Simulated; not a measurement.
# Effective band structure of Cs3Sb, part 2 of 2

How much of the parent's band structure survives the superstructure in Cs3Sb?

DFT, r2SCAN, plane-wave PAW, default files, scalar-relativistic (the session's first sound run).

So far, gap on the k-mesh (eV): step 2 (effective bands) 1.24.

## 3. With spin–orbit coupling

This step: DFT, r2SCAN, plane-wave PAW, default files, with spin-orbit coupling.

Spin–orbit coupling splits and shifts levels of heavy atoms, so the bands are solved again with spinors.

File input.yaml:

```yaml
crystal:
  lattice:
    - [0.0, 4.6227803162, 4.6227803162]
    - [4.6227803162, 0.0, 4.6227803162]
    - [4.6227803162, 4.6227803162, 0.0]
  atoms:
    - { symbol: Cs, position: [0.5, 0.5, 0.5] }
    - { symbol: Cs, position: [0.25, 0.25, 0.25] }
    - { symbol: Cs, position: [0.75, 0.75, 0.75] }
    - { symbol: Sb, position: [0.0, 0.0, 0.0] }
kpoints:
  mp_grid: { grid: [6, 6, 6] }
scf:
  occupations: { method: fermi_dirac, width: 0.02 }
  n_extra_bands: 22
hamiltonian:
  xc: r2scan
  pseudopotentials: { kind: paw_fr }
output:
  forces: true
  stress: true
  eigenstates:
    kpoints:
      - [0.0, 0.0, 0.0]
      - [0.08333333, 0.0, 0.08333333]
      - [0.16666667, 0.0, 0.16666667]
      - [0.25, 0.0, 0.25]
      - [0.33333333, 0.0, 0.33333333]
      - [0.41666667, 0.0, 0.41666667]
      # [... 42 more points ...]
      - [-0.33333333, -0.33333333, 0.0]
      - [-0.41666667, -0.41666667, 0.0]
    e_range: [-7.0, 6.0]
    unfold: { supercell_matrix: [[2, 1, 1], [1, 2, 1], [1, 1, 2]] }
magnetization:
  noncollinear: true
  spin_orbit: true
```

On the command line:

```
$ dft run input.yaml --threads 4 --pin off --max-ram 8192MiB --backend cpu --events-out ev --progress --plain --runs-dir out
```

Numbers of over 12 decimals in the logs are rounded to 6 here.

Log:

```text
[...]
non-collinear run that drives no moment, with spin-orbit: no starting moment large enough to seed its density (crystal.atoms[].spin), no starting occupations that ask for one, no magnetisation constraint and no magnetic field, so the semilocal B_xc is pinned to zero
Crystal: 4 atoms, lattice volume = 197.579 Å³
Basis set: ecut = 500 eV, 5029 PW (Γ), exchange–correlation on 192×192×192 points (64 copies of the dense FFT grid, shifted against one another)
Bands: 64, of which v1, the nominal top of the filled ones, is band 42 counted from 1 (41 counted from 0)
Symmetry: 48 space group operations + 48 with time reversal
[...]
k-points: 16 of 216
Projection manifold: j_resolved (fully-relativistic pseudo-atomic orbitals)
[...]
SCF iter   1: F=—  HF=-23510.302518 eV  |F-HF|=—  |Δ(HF+E_count)|=         —  Δρ=2.62e-2  dr2=2.22e0  dr2_τ=6.34e-4  dr2_m=0.00e0 (ungated)  ethr=3.10e-3  |M|=0.00e0 ∫|m|=0.00e0 μB  |m|>n=0.0e0 m-floor=0.0e0 τ_xc=0.0e0  β_m=0.30  ⟨swp⟩=11.0  Hψ=3164  notcnv=0  defer=62
[...]
spin=Noncollinear: Resta preconditioning applied to the charge; magnetization (m_x, m_y, m_z) channels mix plain (no charge-response kernel on spin).
SCF iter   2: F=—  HF=-23509.849319 eV  |F-HF|=—  |Δ(HF+E_count)|=   4.53e-1  Δρ=1.56e-2  dr2=7.08e-1  dr2_τ=9.24e-4  dr2_m=0.00e0 (ungated)  ethr=3.10e-3  |M|=0.00e0 ∫|m|=0.00e0 μB  |m|>n=0.0e0 m-floor=0.0e0 τ_xc=0.0e0  β_m=0.48  ⟨swp⟩=2.2  Hψ=979  notcnv=0  defer=256
[...]
SCF iter   7: F=-23509.702999 eV  HF=-23509.702999 eV  |F-HF|=1.73e-8  |Δ(HF+E_count)|=   2.15e-6  Δρ=7.09e-6  dr2=6.27e-8  dr2_τ=6.51e-10  dr2_m=0.00e0 (ungated)  ethr=2.38e-10  |M|=0.00e0 ∫|m|=0.00e0 μB  |m|>n=0.0e0 m-floor=0.0e0 τ_xc=0.0e0  ⟨swp⟩=12.6  Hψ=3468  notcnv=0
SCF 1 converged in 7 iterations: F = -23509.702999 eV  dr2 = 6.27e-8
[...]
NSCF: frozen V_eff on 50 k-points
SCF converged after 7 iterations
Magnetization: |M| = 0.0000 μB,  M = (+0.0000, +0.0000, +0.0000) μB
Absolute magnetization: 0.0000 μB (∫|m|)
  site 0: m = (+0.0000, +0.0000, +0.0000) μB, |m| = 0.0000 μB  (R = 1.65 Å)
  site 1: m = (+0.0000, +0.0000, +0.0000) μB, |m| = 0.0000 μB  (R = 1.65 Å)
  site 2: m = (+0.0000, +0.0000, +0.0000) μB, |m| = 0.0000 μB  (R = 1.65 Å)
  site 3: m = (+0.0000, +0.0000, +0.0000) μB, |m| = 0.0000 μB  (R = 1.65 Å)
Free energy (F): -23509.702999 eV
[...]
Internal energy: -23509.702999 eV  (E = F + TS)
E sigma→0 (E₀):  -23509.702999 eV
Fermi energy:    6.624962 eV
[...]
--- Stress (GPa, compression-positive) ---
       -0.093454      -0.000000       0.000000
        0.000000      -0.093454      -0.000000
        0.000000      -0.000000      -0.093454
  P = ⅓ Tr σ = -0.0935 GPa (-0.935 kbar)
--- Band table (eV; the first three rows and the last of 16) ---
  k-point 0: bands = [... 38 lower, 5.6878, 5.6878, 5.6878, 5.6878, 7.1839, 7.1839, 7.3730, 7.3730, ... 18 higher]
  k-point 1: bands = [... 38 lower, 5.5216, 5.5216, 5.6497, 5.6497, 7.6739, 7.6739, 7.7008, 7.7008, ... 18 higher]
  k-point 2: bands = [... 38 lower, 5.4283, 5.4283, 5.6189, 5.6189, 8.4105, 8.4105, 8.4733, 8.4733, ... 18 higher]
  k-point 15: bands = [... 38 lower, 5.6556, 5.6556, 5.8562, 5.8562, 7.9166, 7.9166, 7.9573, 7.9573, ... 18 higher]
```

Run time: 29 s. Hardware: 4 threads of AMD EPYC 9R45, shared host; peak memory 2 GiB; 1.8 min of CPU time.

Numbers from this step:

* free energy: -23509.7030 eV
* Fermi energy: 6.625 eV
* pressure: -0.09345 GPa
* gap on the k-mesh: 1.140 eV

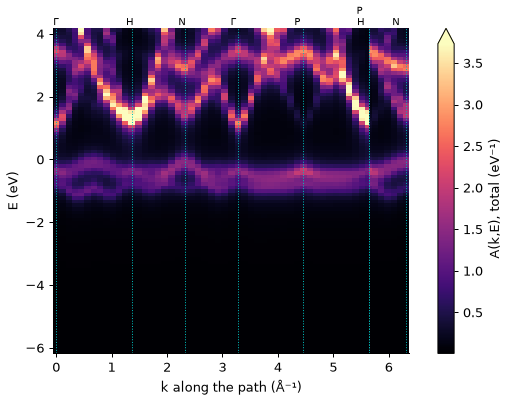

A(k,E), total over k along the path and E. Zero: valence-band maximum.

Peaks of A(k,E) at the labelled points: for each region the eleven nearest the zero at most, each over 6 % of that point's highest, and the highest may be left out; weight and spread sum the levels within three half widths or 0.3 eV, so near peaks share levels. Peaks of the spectral function:

```csv
point,weight on,E (eV),A (1/eV),weight near the peak,rms spread of levels (eV)
Γ,total,-0.76,0.919,1.234,0.204
Γ,total,-0.36,1.499,1.234,0.204
Γ,total,1.14,2.801,1.734,0.02
Γ,total,3.46,2.26,1.621,0.097
H,total,-0.76,0.893,1.127,0.208
H,total,-0.36,1.373,1.127,0.208
H,total,1.32,6.215,3.916,0.022
N,total,-0.9,0.691,0.352,0
N,total,-0.1,1.464,1.076,0.099
N,total,1.42,1.967,1.755,0.164
N,total,1.7,1.824,1.755,0.164
N,total,2.92,2.809,1.964,0.149
P,total,-0.76,1.334,1.82,0.206
P,total,-0.36,2.119,1.82,0.206
P,total,1.16,0.317,0.175,0.089
P,total,3.44,2.865,2.15,0.103
```

Edge weights, by row:

```csv
state (among the solved points),E (eV),k1,k2,k3,weight
valence top,0,0,0.5,0,0.272
valence top,0,0.5,0,0.5,0.272
valence top,0,0.75,0.25,0.75,0.228
valence top,0,0.25,0.75,0.25,0.228
conduction bottom,1.14,0,0,0,0.857
conduction bottom,1.14,0.75,0.75,0.75,0.058
conduction bottom,1.14,0.25,0.25,0.25,0.058
conduction bottom,1.14,0.5,0.5,0.5,0.026
```

Levels are drawn here with a half width of 0.2 eV, so heights of A(k,E) don't compare between steps with other widths.

The two runs compared:

```csv
quantity,this run,base run,difference
gap on the k-mesh (eV),1.1404,1.2431,-0.103
```

One result that differs is the gap on the k-mesh, 1.14 eV against 1.24 eV.

At this level the gap is 1.14 eV on the k-mesh of the self-consistent run, which can miss the band edges.

## 4. Outcome

```json
{
 "least gap of the main run, on its meshes and path": "1.24 eV",
 "valence top among the solved points": "0.00 eV, weight 0.27 at (0.00, 0.00, 0.50) of the small cell's zone",
 "conduction bottom among the solved points": "1.24 eV, weight 0.86 at (0.00, 0.00, 0.00) of the small cell's zone",
 "weight of the stored levels near the edges (6 eV each way at most) held by levels of under half a state": "47 %, in 5.3 levels a point",
 "strongest listed peak within 13 eV of the zero, at 1486.7 eV": "9.8 eV binding, mostly Cs 5p",
 "strongest listed peak within 13 eV of the zero, at 21.2 eV": "9.8 eV binding, mostly Cs 5p"
}
```

In Cs3Sb, 26 % of the unfolded weight of the stored levels near the edges (6 eV each way at most) lies in levels of weight 0.8 or more, which follow one band of the small cell, and 47 % in levels under 0.5; close or degenerate levels can share a band's weight without a visible splitting, and the cell has a gap of 1.24 eV. At 21.2 eV the valence spectrum has its highest listed peak within 10.8 eV at 9.8 eV (Cs 5p). At 1486.7 eV the valence spectrum has its highest listed peaks within 13 eV at 0.4 eV (Sb 5p), 9.8 eV (Cs 5p) and 11.0 eV (Cs 5p), and the deeper Sb 4d line at 27.6 eV is higher still (without the spin–orbit splitting that a measurement shows). The shell named is the one with most of the intensity, cross sections included, not always the one with most states there. In the main run, from 1486.7 eV towards hard X-rays the Cs 5s share grows by 19 points, as its cross section falls more slowly with photon energy than those of the shells it gains on. With spin-orbit coupling on, the gap moves from 1.24 to 1.14 eV. The structure comes from a computed Materials Project entry, not from a measurement. Semilocal functionals put filled localised shells such as Sb 4d too near the top of the filled states. Semilocal Kohn–Sham gaps are too small. The small cell is a construct: the lattice that results if the sites told apart by the superstructure are taken as alike. No such crystal need exist. Point labels of the unfolded spectra are those of the small cell's ideal zone; band tables of other cells use their own zones, and a strained cell shifts the points a little. In an ordered cell, fractional weights come from the new period, which folds the small cell's bands onto each other and mixes them.

[Logs are printed without paths, hosts, clocks, repeated set-up lines and the standing remarks that a program may print on its own settings, such as how far it seeks lower states.]

[Hosts, paths, dates, database ids (printed as entryN), source tags and the programs' standing remarks are cut or masked in the printed files.]

[Maps of the electrostatic potential energy from the program leave out the sawtooth potential of an applied field or a dipole correction, so their vacuum need not be flat; work functions include it.]
